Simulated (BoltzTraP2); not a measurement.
# SnS₂: Seebeck coefficient across the gap

Berndtite-2T (SnS₂), trigonal, space group P3̄m1 (No. 164), a = 3.639 Å and c = 5.868 Å. Bands from the unnamed code with PBEsol and spin–orbit coupling, interpolated and summed by BoltzTraP2 with a constant relaxation time.

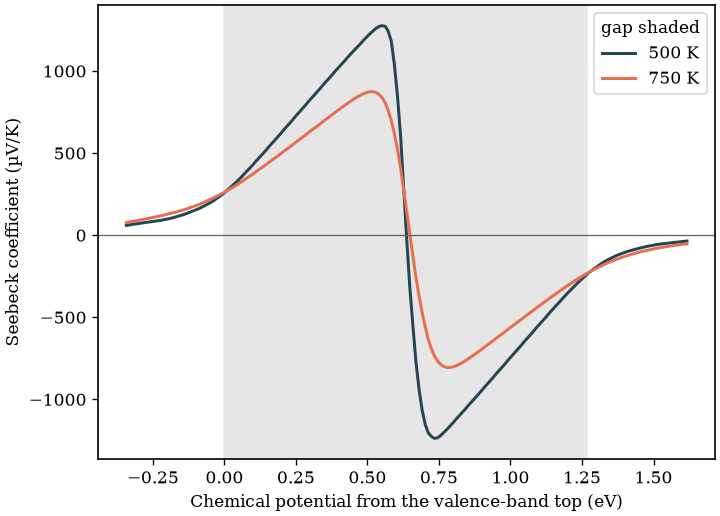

At 500 K S reaches 1276 µV/K on the hole side of the gap and −1238 µV/K on the electron side. It passes through zero at 0.64 eV, where the parts of holes and electrons cancel, close to the middle of the gap. The rule of Goldsmid and Sharp, E_g ≈ 2e|S|T at the largest |S|, gives 1.28 eV; the gap of these bands is 1.27 eV. PBEsol tends to make gaps too small, and the peaks with them.

Unless a measurement is named, the values are calculated.

Measured cost of this study's runs, whether or not they are used above (PBEsol, spin-orbit, SnS2, 3 atoms), all on 4 threads of Arm Neoverse V2, shared host:

| program | run | k-mesh | cutoff | dense mesh | wall time |
| --- | --- | --- | --- | --- | --- |
| unnamed code | SCF | 9×9×6 | 420 eV | – | 7.2 s |
| unnamed code | SCF, dense-mesh levels and bands, from a saved state | 9×9×6 | 420 eV | 18×18×8 | 53 s |
| BoltzTraP2 | BoltzTraP2 interpolation and integration | – | – | 18×18×8 | 4.1 s |
